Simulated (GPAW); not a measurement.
Sr2TaGaO6 (I4/m), treated twice.

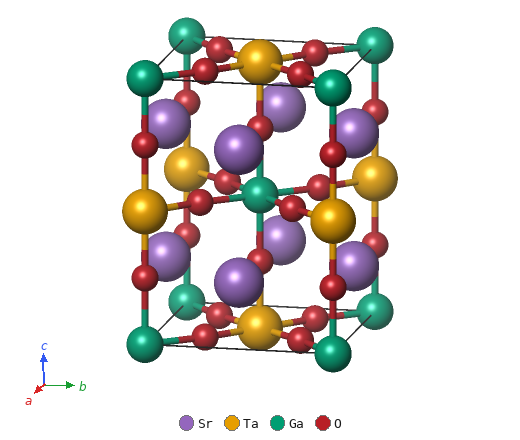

The structure (strontium purple, tantalum orange, gallium teal, oxygen red). Some periodic images of atoms are drawn too.

Symmetry: I4/m, No. 87, tetragonal system. The conventional cell has a = 5.575 Å, b = 5.575 Å, c = 7.895 Å, α = 90.00°, β = 90.00°, γ = 90.00°. Nearest to Sr lie 12 O at 2.70 to 2.89 Å. Ta has 6 O at 1.97 to 1.98 Å nearest. Ga has 6 O at 1.97 to 1.98 Å nearest. Nearest to O lie 1 Ga at 1.97 Å and 1 Ta at 1.97 Å and 4 Sr at 2.79 Å. Nearest to O lie 1 Ga at 1.98 Å and 1 Ta at 1.98 Å and 4 Sr at 2.70 to 2.89 Å. Farther neighbours and most contacts between anions are not listed.

```xyz
10
Lattice="-2.7877 2.7877 3.9474 2.7877 -2.7877 3.9474 2.7877 2.7877 -3.9474" Properties=species:S:1:pos:R:3 pbc="T T T"
Sr    0.0000    2.7877    1.9737
Sr    2.7877    0.0000    1.9737
Ta    0.0000    0.0000    3.9474
Ga    0.0000    0.0000    0.0000
O     0.0000    0.0000    1.9729
O     0.0000    0.0000    5.9220
O     1.4892    1.2974    0.0000
O     1.4903   -1.2985    3.9474
O     1.2985    1.4903    3.9474
O     1.2974    4.0862    0.0000
```

The cell and positions come from the Crystallography Open Database and are kept as given unless a step says otherwise. Spin-orbit coupling is left out unless a run names it.

The first (GPAW, G0W0 on LDA, PAW, 4×4×4 mesh, 199 bands, screening to 80 eV, Godby-Needs plasmon pole) moved the gap on the mesh from 3.94 eV to 5.97 eV.

**Question.** What gap does the second give (GPAW, G0W0 on LDA, PAW, 4×4×4 mesh, 199 bands, screening to 80 eV, full frequency, Hilbert transform)?

5.90 eV, that is −0.06 eV from the first. These two treatments agree here; that need not hold for other pole counts or grids.

These stock PAW sets were not made for GW; the filled d or f shell of Ga and Ta lies in the frozen core, which bears on start and correction.

In the G0W0 run levels were corrected at 1 k point alone, so a gap called «on the mesh» is the least over those, and an edge elsewhere would be missed.

Wall times in the study that this comes from, which may hold more runs than are used here (GPAW, LDA, Sr2TaGaO6, 10 atoms, k-mesh 4×4×4, cutoff 600 eV), all on 4 MPI ranks of Intel Xeon 6975P-C (Granite Rapids), shared host:

| run | bands | screening cutoff | frequencies | wall time |
| --- | --- | --- | --- | --- |
| states at fixed density | 209 | – | – | 2 min |
| G0W0 | 199 | 80 eV | plasmon pole | 7.3 min |
| G0W0 | 199 | 80 eV | full frequency | 9.8 min |

Each time is that of one step. Some steps read the files of earlier runs, which need not all be listed here.

[Paths, hosts, dates, memory and timing lines, banners, echoed tables and standing remarks are left out of the program output.]

[Logs are printed without paths, hosts, clocks, repeated set-up lines and the standing remarks that a program may print on its own settings, such as how far it seeks lower states.]

[Runs of the session that timed out or met a known fault of the program may be left out.]

[Hosts, paths, dates, database ids (printed as entryN), source tags and the programs' standing remarks are cut or masked in the printed files.]
